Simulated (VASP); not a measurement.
# SiO₂: zone-centre modes as displacements

Quartz (SiO₂), trigonal, space group P3₂21 (No. 154). Drawn are three of the zone-centre modes. The arrows give direction and relative size of each atom's displacement. Modes computed with PBEsol+D3(BJ) in VASP (6 × 6 × 4 k-points), at the computed lattice constants.

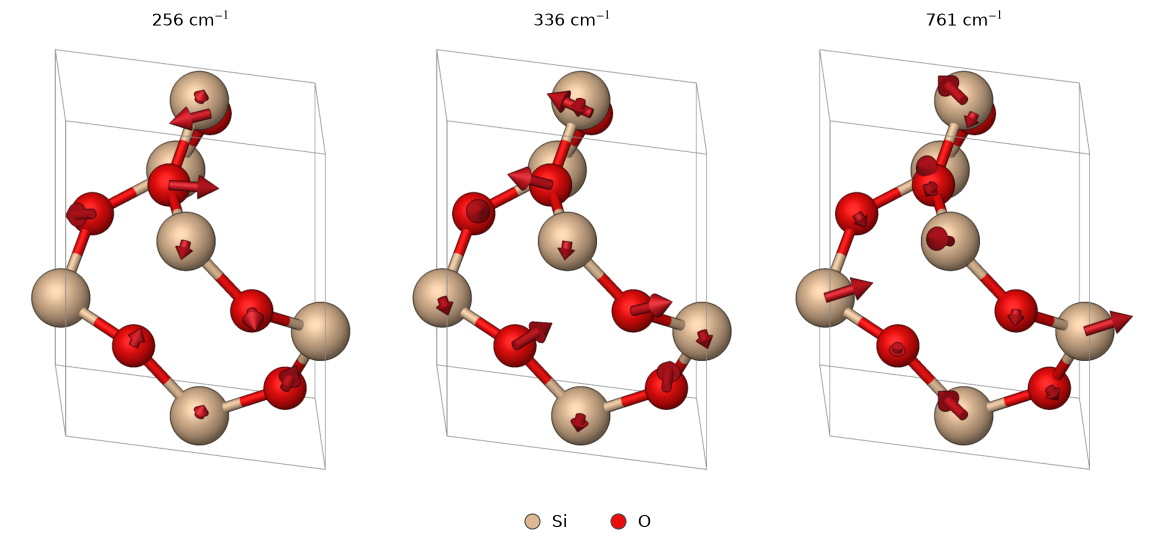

The mode at 256 cm⁻¹ is twofold, so the motion can also point elsewhere; in it O has 89 % of the kinetic energy. The mode at 336 cm⁻¹: O has 89 % of the kinetic energy. The mode at 761 cm⁻¹: Si has 89 % of the kinetic energy.

The run (VASP, finite displacements, PBEsol+D3(BJ), SiO2, 9 atoms, k-mesh 6×6×4, cutoff 520 eV) took 1.7 min on 16 MPI ranks of Intel Xeon 6975P-C (Granite Rapids), shared host.
